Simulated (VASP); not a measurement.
# CoSi: structure and properties in VASP, part 3 of 6

Wanted: the relaxed cell of CoSi and its properties. The start is a cell from a database of measured crystal structures.

VASP 6.6.1; r2SCAN, spin-polarised from a ferromagnetic start; plane waves and PAW (Co, Si).

So far. Step 3 (Second relaxation): It ends with a largest force of 0.008 eV/Å and a pressure of -0.07 GPa. The volume moved by under 0.01 %: the run met its threshold at the first step. Step 4 (Density, ELF and potential (r2SCAN)): In this run the pressure is -0.07 GPa, small enough to go on.

The database entry behind the starting cell differs from later determinations by our own check (0.1 to 0.3 % short, probably kX units), so it need not match the best structure at ambient conditions.

## Step 5: Bands along the symmetry lines (r2SCAN)

The mesh alone shows little of the dispersion and can miss band extrema, so KPOINTS_OPT adds a path through the symmetry points after the self-consistent cycle.

Contents of INCAR:

```
SYSTEM = CoSi
PREC = Accurate
ENCUT = 400
EDIFF = 1E-06
NELM = 100
ISMEAR = 0
SIGMA = 0.05
LREAL = .FALSE.
ALGO = Normal
METAGGA = R2SCAN
LASPH = .TRUE.
NBANDS = 55
ISPIN = 2
MAGMOM = 2 2 2 2 0 0 0 0
LMAXMIX = 4
LORBIT = 11
LWAVE = .FALSE.
LCHARG = .FALSE.
KPAR = 4
```

Contents of POSCAR:

```
CoSi
1.0
    4.3819223928      0.0000000000      0.0000000000
    0.0000000000      4.3819223928      0.0000000000
    0.0000000000      0.0000000000      4.3819223928
Co Si
4 4
Direct
    0.1457834734      0.1457834734      0.1457834734
    0.3542165266      0.8542165266      0.6457834734
    0.6457834734      0.3542165266      0.8542165266
    0.8542165266      0.6457834734      0.3542165266
    0.8436127165      0.8436127165      0.8436127165
    0.6563872835      0.1563872835      0.3436127165
    0.3436127165      0.6563872835      0.1563872835
    0.1563872835      0.3436127165      0.6563872835
```

Contents of KPOINTS:

```
Automatic mesh
0
Gamma
5 5 5
0 0 0
```

Contents of KPOINTS_OPT:

```
Line mode
12
Line-mode
Reciprocal
  0.00000000   0.00000000   0.00000000 GAMMA
  0.00000000   0.50000000   0.00000000 X

  0.00000000   0.50000000   0.00000000 X
  0.50000000   0.50000000   0.00000000 M

  0.50000000   0.50000000   0.00000000 M
  0.00000000   0.00000000   0.00000000 GAMMA

  0.00000000   0.00000000   0.00000000 GAMMA
  0.50000000   0.50000000   0.50000000 R

  0.50000000   0.50000000   0.50000000 R
  0.00000000   0.50000000   0.00000000 X

  0.50000000   0.50000000   0.00000000 M
  0.50000000   0.50000000   0.50000000 R
```

PAW data sets: Co and Si (PBE family, release 64).

On the command line:

```console
> mpirun -np 4 vasp_std
```

The log of the run:

```text
[... set-up lines as in an earlier step ...]
 entering main loop
       N       E                     dE             d eps       ncg     rms          rms(c)
DAV:   1     0.292482689329E+03    0.29248E+03   -0.17026E+04  2427   0.928E+02
DAV:   2    -0.672587236396E+02   -0.35974E+03   -0.32320E+03  2420   0.248E+02
DAV:   3    -0.102195375224E+03   -0.34937E+02   -0.31808E+02  2649   0.853E+01
DAV:   4    -0.103210724636E+03   -0.10153E+01   -0.10090E+01  2865   0.151E+01
DAV:   5    -0.103244453600E+03   -0.33729E-01   -0.33720E-01  3391   0.223E+00    0.337E+01
DAV:   6    -0.104473321548E+03   -0.12289E+01   -0.48113E+01  2921   0.102E+02    0.312E+01
DAV:   7    -0.916032854167E+02    0.12870E+02   -0.23113E+01  2996   0.663E+01    0.837E+00
DAV:   8    -0.919892408013E+02   -0.38596E+00   -0.13101E+00  3448   0.714E+00    0.464E+00
DAV:   9    -0.919597866794E+02    0.29454E-01   -0.16986E-01  3413   0.417E+00    0.202E+00
DAV:  10    -0.919588425104E+02    0.94417E-03   -0.49660E-02  3282   0.166E+00    0.625E-01
DAV:  11    -0.919599911653E+02   -0.11487E-02   -0.52716E-03  3606   0.841E-01    0.284E-01
DAV:  12    -0.919607590057E+02   -0.76784E-03   -0.12424E-03  3459   0.354E-01    0.155E-01
DAV:  13    -0.919607989428E+02   -0.39937E-04   -0.20303E-04  3234   0.104E-01    0.688E-02
DAV:  14    -0.919608446452E+02   -0.45702E-04   -0.73371E-05  2988   0.897E-02    0.259E-02
DAV:  15    -0.919608541587E+02   -0.95136E-05   -0.86526E-06  2995   0.214E-02    0.104E-02
DAV:  16    -0.919608557131E+02   -0.15544E-05   -0.97588E-07  1688   0.848E-03    0.353E-03
DAV:  17    -0.919608557915E+02   -0.78392E-07   -0.31903E-07  1525   0.359E-03
   1 F= -.91960856E+02 E0= -.91960421E+02  d E =-.869184E-03  mag=    -0.0001
 Start KPOINTS_OPT (optional k-point list driver)
k-point batch [1-11\72]
       N       E                     dE             ncg
DAV:   1     0.919145870357E+04    0.46709E+04     2420
DAV:   2     0.528470106405E+04   -0.39068E+04     2428
DAV:   3     0.491402089330E+04   -0.37068E+03     2723
DAV:   4     0.490409274839E+04   -0.99281E+01     2856
DAV:   5     0.490372349469E+04   -0.36925E+00     3691
DAV:   6     0.490372088579E+04   -0.26089E-02     2912
DAV:   7     0.490372075883E+04   -0.12696E-03     3722
DAV:   8     0.490372075733E+04   -0.14997E-05     2536
DAV:   9     0.490372075719E+04   -0.13639E-06     1921
[...]
k-point batch [67-72\72]
       N       E                     dE             ncg
DAV:   1     0.121871616445E+05   -0.45198E+04     1320
DAV:   2     0.100214713767E+05   -0.21657E+04     1328
DAV:   3     0.981818425278E+04   -0.20329E+03     1477
DAV:   4     0.981209118894E+04   -0.60931E+01     1505
DAV:   5     0.981187913654E+04   -0.21205E+00     2003
DAV:   6     0.981187753088E+04   -0.16057E-02     1592
DAV:   7     0.981187745181E+04   -0.79072E-04     2003
DAV:   8     0.981187745078E+04   -0.10296E-05     1472
DAV:   9     0.981187745073E+04   -0.49651E-07      923
```

Wall time 5.3 min (4 MPI ranks of Intel Xeon Platinum 8375C at 2.90GHz (Ice Lake), shared host); peak memory 1 GiB; 21 min of CPU time.

Parts of OUTCAR (step 5):

```text
   k-points           NKPTS =     11   k-points in BZ     NKDIM =     11   number of bands    NBANDS=     55

   NELECT =      52.0000    total number of electrons

 E-fermi :  12.5544

 spin component 1
 k-point     1 :       0.0000    0.0000    0.0000
  band No.  band energies     occupation
    ...
     23      11.6661      1.00000
     24      11.6661      1.00000
     25      12.5418      0.63935
     26      12.5418      0.63935
     27      12.5418      0.63935
     28      15.4083      0.00000
     29      15.4083      0.00000
     30      15.4083      0.00000
     31      15.6885      0.00000
     32      15.6885      0.00000
    ...

 k-point     3 :       0.4000    0.0000    0.0000
  band No.  band energies     occupation
    ...
     22      11.4493      1.00000
     23      11.7614      1.00000
     24      11.8345      1.00000
     25      12.0497      1.00000
     26      12.1330      1.00000
     27      13.5169      0.00000
     28      13.8664      0.00000
     29      14.2638      0.00000
     30      14.3528      0.00000
     31      16.4682      0.00000
    ...

  Total       -0.0370783     -0.0370783     -0.0370783     -0.0000000      0.0000000      0.0000000
  in kB       -0.7060506     -0.7060506     -0.7060506     -0.0000000      0.0000000      0.0000000
  external PRESSURE =      -0.7060506 kB  Pullay stress =       0.0000000 kB

 POSITION                                       TOTAL-FORCE (eV/Angst)
 -----------------------------------------------------------------------------------
      0.63881      0.63881      0.63881         0.000236      0.000236      0.000236
      1.55215      3.74311      2.82977        -0.000236     -0.000236      0.000236
      2.82977      1.55215      3.74311         0.000236     -0.000236     -0.000236
      3.74311      2.82977      1.55215        -0.000236      0.000236     -0.000236
      3.69665      3.69665      3.69665         0.004869      0.004869      0.004869
      2.87624      0.68528      1.50568        -0.004869     -0.004869      0.004869
      1.50568      2.87624      0.68528         0.004869     -0.004869     -0.004869
      0.68528      1.50568      2.87624        -0.004869      0.004869     -0.004869
 -----------------------------------------------------------------------------------
    total drift:                                0.000000      0.000000      0.000000

  FREE ENERGIE OF THE ION-ELECTRON SYSTEM (eV)
  ---------------------------------------------------
  free  energy   TOTEN  =       -91.9608557915 eV

  energy  without entropy=      -91.9599866078  energy(sigma->0) =      -91.96042120

 magnetization (x)
# of ion       s       p       d       tot
------------------------------------------
    1       -0.000   0.000  -0.000  -0.000
    2       -0.000   0.000  -0.000  -0.000
    3       -0.000   0.000  -0.000  -0.000
    4       -0.000   0.000  -0.000  -0.000
    5        0.000   0.000   0.000   0.000
    6        0.000   0.000   0.000   0.000
    7        0.000   0.000   0.000   0.000
    8        0.000   0.000   0.000   0.000
--------------------------------------------------
tot          0.000   0.000  -0.000  -0.000

[... 14 parts as in an earlier step ...]

[... 7 further parts left out ...]
```

This step gave:

| Property | Result |
| --- | --- |
| bands | 55 |
| pressure | -0.07061 GPa |

Both spin channels agree. Electronic bands along the path, in eV, zero at the Fermi level; # counts the bands kept:

```tsv
point	#22	#23	#24	#25	#26	#27	#28	#29
Γ	-0.89	-0.89	-0.01	-0.01	-0.01	2.85	2.85	2.85
X	-0.73	-0.73	-0.53	-0.53	1.08	1.08	1.70	1.70
M	-1.12	-1.12	-0.05	-0.05	0.67	0.67	2.28	2.28
Γ	-0.89	-0.89	-0.01	-0.01	-0.01	2.85	2.85	2.85
R	-1.36	-1.36	-0.22	-0.22	-0.22	-0.22	6.09	6.09
X	-0.73	-0.73	-0.53	-0.53	1.08	1.08	1.70	1.70
jump to M	-1.12	-1.12	-0.05	-0.05	0.67	0.67	2.28	2.28
R	-1.36	-1.36	-0.22	-0.22	-0.22	-0.22	6.09	6.09
```

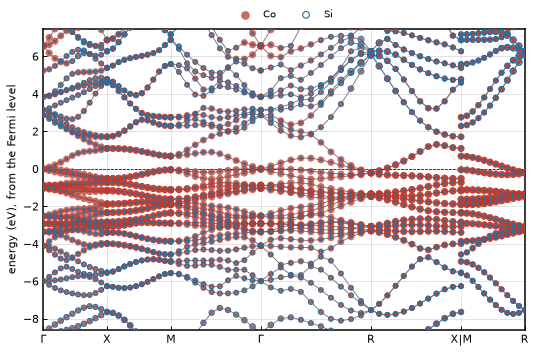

Electronic bands along the path; dots are coloured as in the legend, and their area grows with the weight.

There is no gap at this level.

Of the bands kept, 2 cross the Fermi level on this path.

## Step 6: Density of states (r2SCAN)

Here the states are counted by energy and projected on the atoms. The mesh is finer than in the run before.

Edit INCAR of step 5 so:

```diff
@@ -5,3 +5,3 @@
 NELM = 100
-ISMEAR = 0
+ISMEAR = -5
 SIGMA = 0.05
@@ -19 +19,2 @@
 KPAR = 4
+NEDOS = 2001
```

POSCAR is that of step 5.

Contents of KPOINTS:

```
Automatic mesh
0
Gamma
8 8 8
0 0 0
```

On the command line:

```console
> mpirun -np 4 vasp_std
```

The log of the run:

```text
[... set-up lines as in an earlier step ...]
 entering main loop
       N       E                     dE             d eps       ncg     rms          rms(c)
DAV:   1     0.289235172541E+03    0.28924E+03   -0.16907E+04  9900   0.922E+02
DAV:   2    -0.679590373082E+02   -0.35719E+03   -0.31993E+03  9922   0.248E+02
DAV:   3    -0.102233419126E+03   -0.34274E+02   -0.31289E+02 10902   0.844E+01
DAV:   4    -0.103209991969E+03   -0.97657E+00   -0.97003E+00 11703   0.147E+01
DAV:   5    -0.103243029106E+03   -0.33037E-01   -0.33021E-01 14038   0.220E+00    0.337E+01
DAV:   6    -0.104408310452E+03   -0.11653E+01   -0.48327E+01 11953   0.102E+02    0.312E+01
DAV:   7    -0.916011690117E+02    0.12807E+02   -0.23191E+01 12238   0.664E+01    0.814E+00
DAV:   8    -0.919600984973E+02   -0.35893E+00   -0.12956E+00 13404   0.674E+00    0.484E+00
DAV:   9    -0.919528384911E+02    0.72600E-02   -0.20226E-01 14410   0.519E+00    0.194E+00
DAV:  10    -0.919578392198E+02   -0.50007E-02   -0.62482E-02 12293   0.188E+00    0.711E-01
DAV:  11    -0.919603834117E+02   -0.25442E-02   -0.63967E-03 15457   0.884E-01    0.318E-01
DAV:  12    -0.919606638583E+02   -0.28045E-03   -0.15814E-03 11494   0.278E-01    0.153E-01
DAV:  13    -0.919608458431E+02   -0.18198E-03   -0.28020E-04 14863   0.152E-01    0.699E-02
DAV:  14    -0.919608781882E+02   -0.32345E-04   -0.74867E-05 11584   0.599E-02    0.261E-02
DAV:  15    -0.919608912211E+02   -0.13033E-04   -0.12950E-05 13067   0.249E-02    0.125E-02
DAV:  16    -0.919608941684E+02   -0.29473E-05   -0.31494E-06 10370   0.143E-02    0.430E-03
DAV:  17    -0.919608950522E+02   -0.88384E-06   -0.34607E-07  6441   0.409E-03
   1 F= -.91960895E+02 E0= -.91960895E+02  d E =0.000000E+00  mag=    -0.0001
 -----------------------------------------------------------------------------
|                                                                             |
|           W    W    AA    RRRRR   N    N  II  N    N   GGGG   !!!           |
|           W    W   A  A   R    R  NN   N  II  NN   N  G    G  !!!           |
|           W    W  A    A  R    R  N N  N  II  N N  N  G       !!!           |
|           W WW W  AAAAAA  RRRRR   N  N N  II  N  N N  G  GGG   !            |
|           WW  WW  A    A  R   R   N   NN  II  N   NN  G    G                |
|           W    W  A    A  R    R  N    N  II  N    N   GGGG   !!!           |
|                                                                             |
|     Tetrahedron method does not include variations of the Fermi             |
|     occupations, so forces and stress will be inaccurate. We suggest        |
|     using a different smearing scheme ISMEAR = 1 or 2 for metals in         |
|     relaxations.                                                            |
|                                                                             |
 -----------------------------------------------------------------------------
```

Run time: 4.7 min. Hardware: 4 MPI ranks; peak memory 1.3 GiB.

Parts of OUTCAR (step 6):

```text
   k-points           NKPTS =     45   k-points in BZ     NKDIM =     45   number of bands    NBANDS=     55

   NELECT =      52.0000    total number of electrons

 E-fermi :  12.5202

 spin component 1
 k-point     1 :       0.0000    0.0000    0.0000
  band No.  band energies     occupation
    ...
     21      11.5194      1.00000
     22      11.5194      1.00000
     23      11.6656      1.00000
     24      11.6656      1.00000
     25      12.5409      0.99116
     26      12.5409      0.10331
     27      12.5409      0.00000
     28      15.4078      0.00000
     29      15.4078      0.00000
     30      15.4078      0.00000
    ...

 k-point     2 :       0.1250    0.0000    0.0000
  band No.  band energies     occupation
    ...
     22      11.6371      1.00000
     23      11.6716      1.00000
     24      11.7039      1.00000
     25      12.3366      1.00022
     26      12.4930      1.06885
     27      12.8586      0.00000
     28      14.8586      0.00000
     29      14.9606      0.00000
     30      15.2073      0.00000
     31      15.3772      0.00000
    ...

  Total       -0.0318989     -0.0318989     -0.0318989      0.0000000      0.0000000      0.0000000
  in kB       -0.6074251     -0.6074251     -0.6074251      0.0000000      0.0000000      0.0000000
  external PRESSURE =      -0.6074251 kB  Pullay stress =       0.0000000 kB

 POSITION                                       TOTAL-FORCE (eV/Angst)
 -----------------------------------------------------------------------------------
      0.63881      0.63881      0.63881        -0.000219     -0.000219     -0.000219
      1.55215      3.74311      2.82977         0.000219      0.000219     -0.000219
      2.82977      1.55215      3.74311        -0.000219      0.000219      0.000219
      3.74311      2.82977      1.55215         0.000219     -0.000219      0.000219
      3.69665      3.69665      3.69665         0.004115      0.004115      0.004115
      2.87624      0.68528      1.50568        -0.004115     -0.004115      0.004115
      1.50568      2.87624      0.68528         0.004115     -0.004115     -0.004115
      0.68528      1.50568      2.87624        -0.004115      0.004115     -0.004115
 -----------------------------------------------------------------------------------
    total drift:                                0.000000      0.000000      0.000000

  FREE ENERGIE OF THE ION-ELECTRON SYSTEM (eV)
  ---------------------------------------------------
  free  energy   TOTEN  =       -91.9608950522 eV

  energy  without entropy=      -91.9608950522  energy(sigma->0) =      -91.96089505

[... 8 parts as in an earlier step ...]

[... 14 further parts left out ...]
```

With tetrahedra the forces and stress of a metal are not exact derivatives of the energy.

Numbers from this step:

```yaml
irreducible_k_points: 45
fermi_energy: 12.52 eV
pressure: -0.06074 GPa
dos_at_the_fermi_level: 1.057 states/eV/cell
```

The density of states has structure finer than the step of the table below, so its rows give means over 1 eV, whole bins alone (the curve runs from -12.0 to 3.66 eV). Peaks (eV: height): total -3.4: 11.6, -3.0: 20.3, -2.6: 11.5, -1.4: 12.4; Co d -3.0: 13.5, -1.4: 11.1, -0.5: 9.22, -0.3: 9.08; Si p -5.4: 0.911, -4.3: 1.18, -3.4: 0.916, -3.0: 0.967; Co p -5.4: 0.480, -4.3: 0.627, -3.4: 0.617, -3.0: 1.57; Si s -11.3: 0.603, -9.6: 0.657, -7.7: 0.411, 2.5: 0.431.

States under -12.0 eV and over 3.7 eV are left out; both spin channels agree and are summed. Density of states against energy, zero at the Fermi level; means over each step; values in states/eV/cell:

```tsv
energy (eV)	total	Co d	Si p	Co p	Si s	Co s
-11	1.34	0.0579	0.0621	0.149	0.440	0.100
-10	1.21	0.101	0.101	0.105	0.317	0.126
-9	1.70	0.209	0.145	0.148	0.446	0.128
-8	1.51	0.257	0.153	0.116	0.325	0.142
-7	1.95	0.374	0.373	0.142	0.102	0.240
-6	2.37	0.586	0.455	0.200	0.0864	0.242
-5	3.50	1.23	0.600	0.315	0.122	0.183
-4	4.86	2.65	0.584	0.324	0.0890	0.0866
-3	10.8	7.41	0.614	0.604	0.0664	0.134
-2	8.29	6.79	0.280	0.228	0.0227	0.0318
-1	8.48	7.58	0.108	0.164	0.0221	0.0173
0	4.10	3.55	0.124	0.109	0.0177	0.0318
1	2.80	1.98	0.210	0.146	0.0599	0.0429
2	2.90	1.69	0.249	0.131	0.255	0.0813
3	3.75	1.66	0.468	0.197	0.310	0.217
```

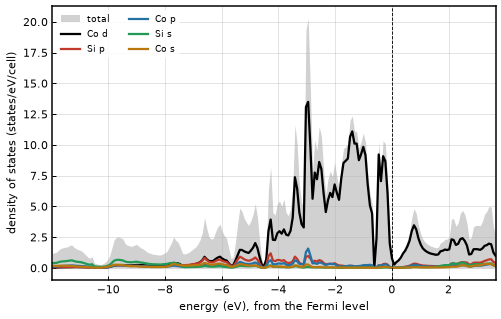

Density of states, plotted against energy.

The finer mesh and the other smearing move the Fermi level by -0.03 eV from the 5×5×5 run, a small shift, which tests the Fermi level alone. Of the states within 0.3 eV of the Fermi level, the largest shares in the PAW spheres are Co d 85 %. The rest lies in smaller channels or between the spheres.

(Part 3 of 6 ends here.)

[Lines on the potential files, build, host, timing and source positions are cut from VASP's logs without a mark.]

[Logs are printed without paths, hosts, clocks, repeated set-up lines and the standing remarks that a program may print on its own settings, such as how far it seeks lower states.]

[Hosts, paths, dates, database ids (printed as entryN), source tags and the programs' standing remarks are cut or masked in the printed files.]

[A measured line is paired with the nearest computed mode of its activity, which favours agreement.]

[In band tables of VASP the shares of atoms and orbitals are scaled to a sum of 1 inside the atoms' spheres.]
